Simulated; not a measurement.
## Geometry relaxation of Si$_{2}$H$_{7}$Cl

The run: geometry relaxation of Si$_{2}$H$_{7}$Cl. Method and program: RKS PBE0-D4/def2-SVP.

The input holds or restrains some coordinates. Figures and captions count atoms from 1; the log counts them from 0 in places.

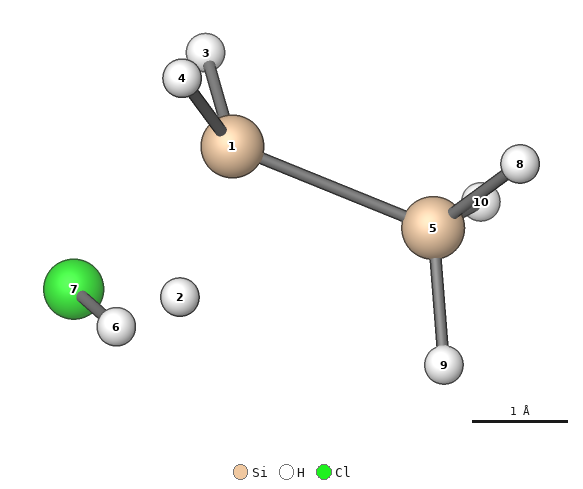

Fig. 1: The structure as given in the input (ball-and-stick view, seen on its broad side; atoms are numbered from 1 in the order of the input). Bond lengths as drawn: Cl–H 1.58 Å, H–Si 1.46 to 1.48 Å and Si–Si 2.31 Å.

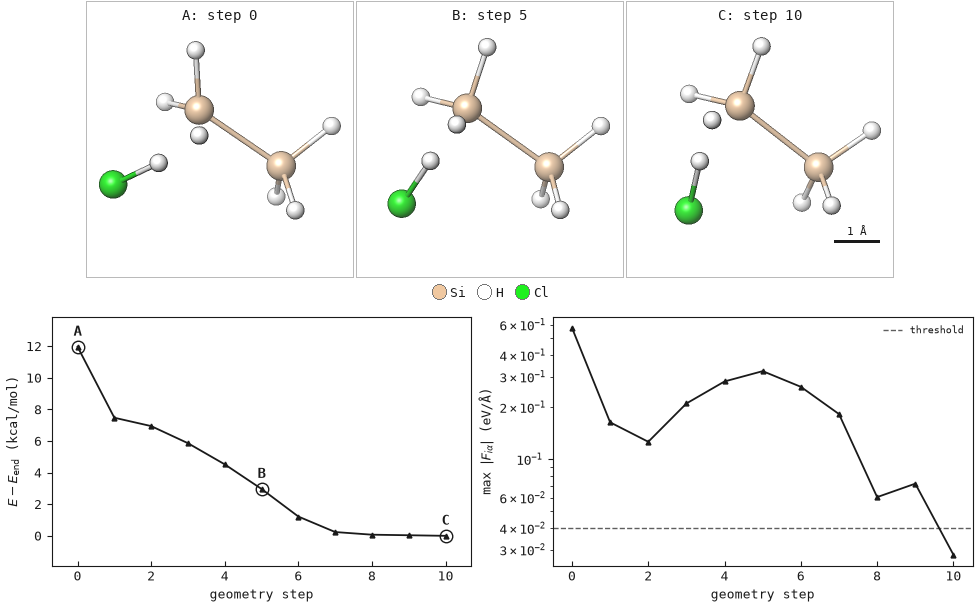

Fig. 2: Frames of the restrained relaxation (ball-and-stick view, seen at a tilt) above the curves, on which the letters mark them (the first geometry is step 0 here and step 1 in the log).

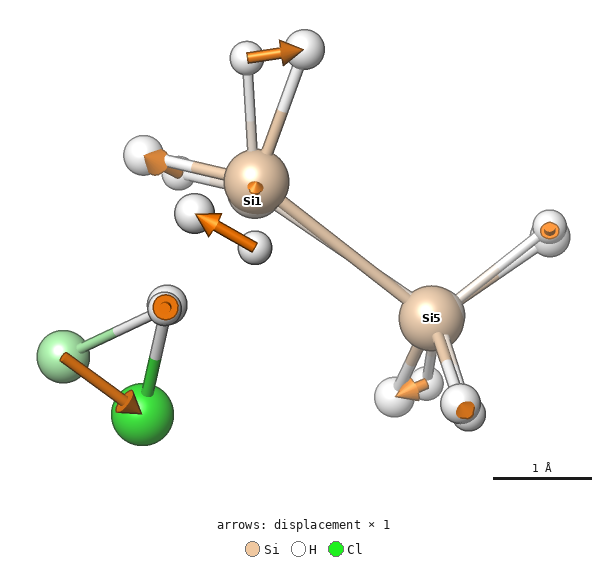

Fig. 3: Start (faint) and end (solid) with the displacements as orange arrows, at true length (ball-and-stick view, seen at a tilt). The two geometries are laid on each other by the best rigid fit. Over 10 geometry steps the energy falls by 12.0 kcal/mol. The largest force component goes from 0.58 to 0.028 eV/Å. Cl7 moves most after the best rigid fit: 1.06 Å. By element the largest moves are Cl 1.06 Å, H 0.71 Å, Si 0.14 Å. Distances before and after: Si1–H4 1.463 → 1.507 Å, Si5–H8 1.467 → 1.498 Å, Si1–Si5 2.306 → 2.336 Å, Si5–H9 1.463 → 1.491 Å. Among the angles that change: H4–Si1–Si5 129.2° → 111.0°, H3–Si1–Si5 108.5° → 123.9°, Si1–Si5–H9 114.5° → 108.1°. (Atoms are counted from 1 in the order of the input.)

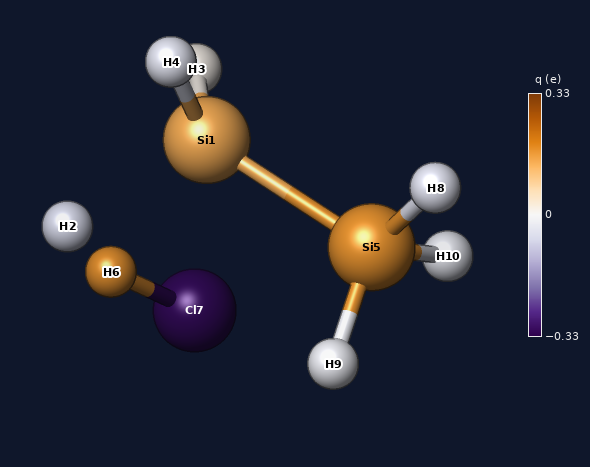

Fig. 4: Mulliken charges, as the colour of each atom (ball-and-stick view, seen at a tilt; atoms are numbered from 1 in the order of the input). By element: Si +0.14 to +0.17, H −0.06 to +0.18 and Cl −0.31 e.

These pictures come from the run below.

**Input**
```yaml
crystal:
  periodic: [false, false, false]
  atoms:
    - {symbol: Si, position_ang: [-0.855400, 0.004700, -0.388900]}
    - {symbol: H, position_ang: [-0.174800, -1.771700, -0.230000]}
    - {symbol: H, position_ang: [-1.223200, 1.121600, -1.289200]}
    - {symbol: H, position_ang: [-2.172000, -0.597300, -0.179700]}
    - {symbol: Si, position_ang: [0.653200, 0.789400, 1.168900]}
    - {symbol: H, position_ang: [0.293400, -1.738300, -1.250200]}
    - {symbol: Cl, position_ang: [0.555200, -0.786100, -2.487100]}
    - {symbol: H, position_ang: [-0.076200, 1.033500, 2.417700]}
    - {symbol: H, position_ang: [1.755000, -0.128000, 1.462100]}
    - {symbol: H, position_ang: [1.244800, 2.072200, 0.776300]}
basis:
  gaussian: {orbitals: def2-SVP}
hamiltonian: {xc: pbe0, dispersion: d4}
relax: {f_tol: 0.04, max_steps: 150, escape_saddle: false, constraints: [{distance: [0, 6]}, {distance: [1, 5]}, {distance: [0, 1]}, {distance: [5, 6]}]}
```

Command:
```bash
dft run in.yaml --threads 4 --pin off --events-out ev --progress --plain --max-ram 9574MiB
```

**Output**
```
Functional definition: PBE0
  name "PBE0"
  cite "Adamo & Barone, J. Chem. Phys. 110, 6158 (1999) doi:10.1063/1.478522"
  cite "Perdew, Burke & Ernzerhof, Phys. Rev. Lett. 77, 3865 (1996) doi:10.1103/PhysRevLett.77.3865"
  parent pbe
  parameter a = 0.25
  parameter kappa = 0.804
  parameter beta = 0.06672455060314922
  exchange = (1 - a)*pbe_x(kappa = kappa, mu = beta*pi^2/3) + a*exact_x
  correlation = pbe_c(beta = beta)
907 factors; integrals over basis functions are off by at most 3.9e-4 eV
mean field evaluation 1: about -28369.1286 eV, gradient 1.1e1 eV
mean field evaluation 2: about -28369.2782 eV, gradient 9.3e0 eV
mean field evaluation 4: about -28369.5334 eV, gradient 3.7e-1 eV
mean field evaluation 8: about -28369.5340 eV, gradient 1.4e-2 eV
mean field -28369.53403893 eV, -1042.5611463699 hartree, gradient 4.3e-5 eV, S^2 0.000000; 0 other end points of the search recorded, 0 dependent functions left out
the calculation of the forces begins
reference -28369.53406528 eV, -1042.5611473383 hartree; 26, 26 occupied and 63, 63 virtual orbitals, 907 factors
relax step   1: F+E_penalty+E_count = -28369.73347232 eV  Δ(F+E_penalty+E_count) = +0.000e0 eV  max|allowed force component| = 5.759e-1 eV/Å  Δτ_max = 0.0000 Å  (23 SCF iters, accepted)
  distance Si 0 - Cl 6 held at 2.649075 Å   reaction = +8.3337e-1 eV/Å
  distance H 1 - H 5 held at 1.123003 Å   reaction = +9.2712e-1 eV/Å
  distance Si 0 - H 1 held at 1.908943 Å   reaction = +7.5157e-1 eV/Å
  distance H 5 - Cl 6 held at 1.582765 Å   reaction = +2.7040e-1 eV/Å
these checks for a lower state are left out or cut short: starts, cluster_reference, orbital_swaps, neighbouring_geometries, increment
907 factors; integrals over basis functions are off by at most 4.5e-4 eV
mean field evaluation 16: about -28369.7311 eV, gradient 1.6e-1 eV
mean field -28369.73050246 eV, -1042.5683662714 hartree, gradient 1.8e-5 eV, S^2 0.000000; 0 other end points of the search recorded, 0 dependent functions left out
[... from here on the field's lines of each further geometry are left out, up to the last ...]
relax step   2: F+E_penalty+E_count = -28369.92834559 eV  Δ(F+E_penalty+E_count) = -1.949e-1 eV  max|allowed force component| = 1.636e-1 eV/Å  Δτ_max = 0.2103 Å  (27 SCF iters, accepted)
relax step   3: F+E_penalty+E_count = -28369.95129110 eV  Δ(F+E_penalty+E_count) = -2.295e-2 eV  max|allowed force component| = 1.262e-1 eV/Å  Δτ_max = 0.0778 Å  (23 SCF iters, accepted)
relax step   4: F+E_penalty+E_count = -28369.99827399 eV  Δ(F+E_penalty+E_count) = -4.698e-2 eV  max|allowed force component| = 2.103e-1 eV/Å  Δτ_max = 0.1965 Å  (26 SCF iters, accepted)
relax step   5: F+E_penalty+E_count = -28370.05639615 eV  Δ(F+E_penalty+E_count) = -5.812e-2 eV  max|allowed force component| = 2.820e-1 eV/Å  Δτ_max = 0.1950 Å  (26 SCF iters, accepted)
relax step   6: F+E_penalty+E_count = -28370.12393610 eV  Δ(F+E_penalty+E_count) = -6.754e-2 eV  max|allowed force component| = 3.235e-1 eV/Å  Δτ_max = 0.1947 Å  (26 SCF iters, accepted)
relax step   7: F+E_penalty+E_count = -28370.19965299 eV  Δ(F+E_penalty+E_count) = -7.572e-2 eV  max|allowed force component| = 2.625e-1 eV/Å  Δτ_max = 0.1939 Å  (26 SCF iters, accepted)
relax step   8: F+E_penalty+E_count = -28370.24216921 eV  Δ(F+E_penalty+E_count) = -4.252e-2 eV  max|allowed force component| = 1.826e-1 eV/Å  Δτ_max = 0.1941 Å  (26 SCF iters, accepted)
relax step   9: F+E_penalty+E_count = -28370.24943942 eV  Δ(F+E_penalty+E_count) = -7.270e-3 eV  max|allowed force component| = 6.040e-2 eV/Å  Δτ_max = 0.1251 Å  (22 SCF iters, accepted)
relax step  10: F+E_penalty+E_count = -28370.25097150 eV  Δ(F+E_penalty+E_count) = -1.532e-3 eV  max|allowed force component| = 7.226e-2 eV/Å  Δτ_max = 0.0582 Å  (22 SCF iters, accepted)
the calculation of the forces begins
reference -28370.04434297 eV, -1042.5798996974 hartree; 26, 26 occupied and 63, 63 virtual orbitals, 908 factors
relax step  11: F+E_penalty+E_count = -28370.25257117 eV  Δ(F+E_penalty+E_count) = -1.600e-3 eV  max|allowed force component| = 2.803e-2 eV/Å  Δτ_max = 0.0301 Å  (23 SCF iters, accepted)
  distance Si 0 - Cl 6 held at 2.649075 Å   reaction = -9.1930e-1 eV/Å
  distance H 1 - H 5 held at 1.123003 Å   reaction = +4.6896e-1 eV/Å
  distance Si 0 - H 1 held at 1.908943 Å   reaction = +1.7245e0 eV/Å
  distance H 5 - Cl 6 held at 1.582765 Å   reaction = +9.0364e-1 eV/Å
908 factors; integrals over basis functions are off by at most 4.4e-4 eV
mean field -28370.04431636 eV, -1042.5798987194 hartree, gradient 5.9e-5 eV, S^2 0.000000; 1 other end points of the search recorded, 0 dependent functions left out
the calculation of the forces begins
reference -28370.04434297 eV, -1042.5798996974 hartree; 26, 26 occupied and 63, 63 virtual orbitals, 908 factors
Total energy: -28370.25259778 eV, -1042.5875529207 hartree
Atom 0 at    -0.941086    -0.094397    -0.338348 Å, force    -0.475277    -1.606102     0.121348 eV/Å
Atom 1 at    -0.611841    -1.924252    -0.771123 Å, force     0.075919     1.862853     0.194104 eV/Å
Atom 2 at    -1.440585     0.615323    -1.540640 Å, force     0.007141     0.006448    -0.005084 eV/Å
Atom 3 at    -2.167351    -0.528466     0.422278 Å, force     0.003971     0.021738     0.016779 eV/Å
Atom 4 at     0.678147     0.770339     1.106529 Å, force     0.004934     0.008066     0.020017 eV/Å
Atom 5 at     0.231307    -1.376435    -1.271255 Å, force     0.201390     0.393265    -0.147145 eV/Å
Atom 6 at     1.228547    -0.289845    -1.845694 Å, force     0.185277    -0.679241    -0.178864 eV/Å
Atom 7 at     0.028778     1.212400     2.382553 Å, force     0.000401    -0.008232    -0.019711 eV/Å
Atom 8 at     1.654986    -0.314086     1.410498 Å, force    -0.005475     0.002702    -0.002766 eV/Å
Atom 9 at     1.339098     1.929419     0.445101 Å, force     0.001720    -0.001495     0.001321 eV/Å
Dipole moment:    -0.291050     0.005623     0.269756 e Å
```

**Trajectory as extended XYZ (Å, eV, eV/Å), 11 frames, from step=1 to step=11**
```
10
Properties=species:S:1:pos:R:3:forces:R:3 step=1 energy=-28369.73347
Si   -0.8554    0.0047   -0.3889    0.8369  -1.2044  -1.0849
H    -0.1748   -1.7717   -0.2300    0.1388   0.4873  -0.7575
H    -1.2232    1.1216   -1.2892    0.1134   0.3088  -0.2945
H    -2.1720   -0.5973   -0.1797   -0.4503  -0.2907   0.5236
Si    0.6532    0.7894    1.1689    0.0386   0.0524   0.3122
H     0.2934   -1.7383   -1.2502   -0.5641   0.7110   0.6936
Cl    0.5552   -0.7861   -2.4871   -0.1691  -0.0773   0.4796
H    -0.0762    1.0335    2.4177   -0.3502   0.0558   0.5101
H     1.7550   -0.1280    1.4621    0.3138  -0.4962  -0.0197
H     1.2448    2.0722    0.7763    0.0924   0.4532  -0.3625
10
Properties=species:S:1:pos:R:3:forces:R:3 step=2 energy=-28369.92835
Si   -0.8265   -0.0412   -0.4375    0.3816  -0.7282  -0.0724
H    -0.1739   -1.8198   -0.2034    0.0078   1.1392  -1.1223
H    -1.1447    1.0963   -1.3620   -0.0408  -0.1636  -0.0617
H    -2.1495   -0.6101   -0.0367    0.0366   0.0303   0.0722
Si    0.6384    0.7806    1.1988   -0.0049   0.0266  -0.1041
H     0.2240   -1.5427   -1.2163   -0.2141  -0.1770   0.5218
Cl    0.6057   -0.7696   -2.5437   -0.2111  -0.0798   0.6157
H    -0.1090    1.0392    2.4591   -0.0713  -0.0012   0.1147
H     1.7286   -0.1976    1.4421    0.0884  -0.0793   0.0454
H     1.2069    2.0649    0.6994    0.0277   0.0330  -0.0093
10
Properties=species:S:1:pos:R:3:forces:R:3 step=3 energy=-28369.95129
Si   -0.8291   -0.0300   -0.4361    0.3137  -0.8976  -0.0620
H    -0.2188   -1.8280   -0.2386    0.0939   1.1761  -0.9968
H    -1.1744    1.0508   -1.4177   -0.0216  -0.1262   0.0701
H    -2.1402   -0.5903    0.0172    0.0139   0.0661   0.0706
Si    0.6451    0.7824    1.2039    0.0065   0.0383  -0.1068
H     0.2389   -1.5494   -1.2256   -0.3020  -0.0302   0.3992
Cl    0.6343   -0.7400   -2.5270   -0.1025  -0.1894   0.5838
H    -0.1092    1.0361    2.4680   -0.0204  -0.0097   0.0088
H     1.7378   -0.1994    1.4546    0.0025  -0.0192   0.0020
H     1.2157    2.0678    0.7012    0.0162  -0.0082   0.0312
10
Properties=species:S:1:pos:R:3:forces:R:3 step=4 energy=-28369.99827
Si   -0.8588   -0.0287   -0.4389    0.2111  -1.0126   0.1756
H    -0.2867   -1.8442   -0.2947   -0.0102   1.2478  -0.8473
H    -1.2613    0.9717   -1.4876    0.0118  -0.2103   0.1686
H    -2.1532   -0.5337    0.1452    0.1211   0.0851  -0.0279
Si    0.6555    0.7794    1.1749    0.0057   0.0094  -0.0555
H     0.2491   -1.5569   -1.2389   -0.2324   0.2671   0.2114
Cl    0.7784   -0.6531   -2.4256   -0.0437  -0.3751   0.4995
H    -0.1111    1.0196    2.4449    0.0782  -0.0047  -0.1166
H     1.7418   -0.2203    1.4320   -0.1140   0.0725  -0.0556
H     1.2464    2.0663    0.6887   -0.0275  -0.0792   0.0477
10
Properties=species:S:1:pos:R:3:forces:R:3 step=5 energy=-28370.05640
Si   -0.8768   -0.0402   -0.4318   -0.0626  -1.1123   0.3220
H    -0.3742   -1.8807   -0.3676   -0.0181   1.4322  -0.6940
H    -1.3236    0.9035   -1.5163    0.0604  -0.2820   0.1649
H    -2.1616   -0.5063    0.2291    0.2316   0.1276  -0.0875
Si    0.6647    0.7830    1.1448    0.0074  -0.0526   0.0190
H     0.2442   -1.5364   -1.2394   -0.1180   0.3500   0.0630
Cl    0.9148   -0.5796   -2.3072   -0.0268  -0.4595   0.4076
H    -0.0975    1.0205    2.4207    0.1112   0.0013  -0.1383
H     1.7405   -0.2325    1.3959   -0.1311   0.1017  -0.0615
H     1.2695    2.0687    0.6716   -0.0539  -0.1064   0.0049
10
Properties=species:S:1:pos:R:3:forces:R:3 step=6 energy=-28370.12394
Si   -0.8955   -0.0509   -0.4185   -0.3423  -1.2278   0.3811
H    -0.4554   -1.9080   -0.4544   -0.0406   1.6199  -0.4992
H    -1.3745    0.8212   -1.5498    0.1095  -0.3235   0.1978
H    -2.1701   -0.4753    0.3060    0.3047   0.1294  -0.1458
Si    0.6723    0.7802    1.1203    0.0048  -0.0633   0.0682
H     0.2414   -1.5021   -1.2360    0.0163   0.4101  -0.0719
Cl    1.0356   -0.5049   -2.1740    0.0115  -0.5476   0.2788
H    -0.0755    1.0264    2.4032    0.1216   0.0075  -0.1268
H     1.7392   -0.2462    1.3625   -0.1289   0.0991  -0.0573
H     1.2825    2.0596    0.6406   -0.0566  -0.1040  -0.0250
10
Properties=species:S:1:pos:R:3:forces:R:3 step=7 energy=-28370.19965
Si   -0.9113   -0.0653   -0.3873   -0.5495  -1.3512   0.1886
H    -0.5327   -1.9280   -0.5632   -0.0548   1.8016  -0.2314
H    -1.3940    0.7134   -1.5800    0.1089  -0.2625   0.2417
H    -2.1762   -0.4467    0.3646    0.2064   0.0557  -0.0895
Si    0.6761    0.7747    1.1095    0.0233  -0.0243   0.0576
H     0.2251   -1.4526   -1.2420    0.1935   0.4201  -0.1501
Cl    1.1364   -0.4252   -2.0288    0.0861  -0.6333   0.0989
H    -0.0356    1.0507    2.4015    0.0763   0.0134  -0.0543
H     1.7321   -0.2581    1.3361   -0.0615   0.0349  -0.0182
H     1.2801    2.0370    0.5895   -0.0286  -0.0543  -0.0432
10
Properties=species:S:1:pos:R:3:forces:R:3 step=8 energy=-28370.24217
Si   -0.9329   -0.0739   -0.3655   -0.5796  -1.5007   0.1344
H    -0.6068   -1.9271   -0.6870    0.0159   1.8910   0.0411
H    -1.4186    0.6269   -1.5947    0.0927  -0.1304   0.1826
H    -2.1739   -0.4446    0.4137    0.0456   0.0071  -0.0676
Si    0.6780    0.7663    1.0998    0.0194   0.0503   0.0083
H     0.2201   -1.4031   -1.2373    0.2669   0.3634  -0.1628
Cl    1.2282   -0.3601   -1.8706    0.1324  -0.6519  -0.1282
H     0.0125    1.0850    2.4031    0.0239   0.0246  -0.0080
H     1.7207   -0.2737    1.3208   -0.0103  -0.0224   0.0128
H     1.2729    2.0043    0.5176   -0.0069  -0.0310  -0.0126
10
Properties=species:S:1:pos:R:3:forces:R:3 step=9 energy=-28370.24944
Si   -0.9374   -0.0998   -0.3379   -0.4945  -1.5838   0.1453
H    -0.5949   -1.9319   -0.7504   -0.0131   1.9056   0.1647
H    -1.4145    0.6086   -1.5509   -0.0285   0.0011   0.0355
H    -2.1754   -0.5013    0.4239    0.0250  -0.0157  -0.0094
Si    0.6774    0.7590    1.1132    0.0225   0.0450   0.0265
H     0.2139   -1.3663   -1.2862    0.3088   0.3569  -0.1599
Cl    1.2102   -0.2880   -1.8775    0.1831  -0.7010  -0.1454
H     0.0195    1.1974    2.3862   -0.0031   0.0013  -0.0295
H     1.6768   -0.2982    1.4353   -0.0148  -0.0380  -0.0360
H     1.3244    1.9205    0.4443    0.0146   0.0286   0.0083
10
Properties=species:S:1:pos:R:3:forces:R:3 step=10 energy=-28370.25097
Si   -0.9457   -0.1004   -0.3283   -0.4500  -1.5773   0.0683
H    -0.6083   -1.9244   -0.7789    0.0030   1.8330   0.2160
H    -1.4289    0.6068   -1.5399   -0.0158  -0.0062   0.0195
H    -2.1769   -0.5109    0.4383    0.0103  -0.0174  -0.0099
Si    0.6794    0.7705    1.1054   -0.0204  -0.0326   0.0305
H     0.2301   -1.3882   -1.2990    0.2559   0.5331  -0.0603
Cl    1.2329   -0.2820   -1.8243    0.2012  -0.7550  -0.2661
H     0.0259    1.2114    2.3794    0.0158  -0.0007  -0.0018
H     1.6582   -0.3132    1.4074   -0.0060   0.0175   0.0070
H     1.3333    1.9304    0.4397    0.0060   0.0056  -0.0032
10
Properties=species:S:1:pos:R:3:forces:R:3 step=11 energy=-28370.25257
Si   -0.9411   -0.0944   -0.3383   -0.4753  -1.6061   0.1213
H    -0.6118   -1.9243   -0.7711    0.0759   1.8629   0.1941
H    -1.4406    0.6153   -1.5406    0.0071   0.0064  -0.0051
H    -2.1674   -0.5285    0.4223    0.0040   0.0217   0.0168
Si    0.6781    0.7703    1.1065    0.0049   0.0081   0.0200
H     0.2313   -1.3764   -1.2713    0.2014   0.3933  -0.1471
Cl    1.2285   -0.2898   -1.8457    0.1853  -0.6792  -0.1789
H     0.0288    1.2124    2.3826    0.0004  -0.0082  -0.0197
H     1.6550   -0.3141    1.4105   -0.0055   0.0027  -0.0028
H     1.3391    1.9294    0.4451    0.0017  -0.0015   0.0013
```

**Summary**

| quantity | value |
| --- | --- |
| outcome | converged under the restraints of the input |
| total energy | −28370.2526 eV |
| mean-field energy | −28370.0443 eV |
| dispersion energy | −0.2083 eV |
| SCF solution under orbital rotations | stable |
| largest force (length of the vector) at the end, held atoms and coordinates included | 1.874 eV/Å |
| dipole moment | 1.91 D |
| hardware | 4 threads of Intel Xeon @ 2.50GHz, 180 GiB of memory available, shared host |
| wall time | 32 s (CPU time 85 s) |
| peak memory | 0.19 GiB |
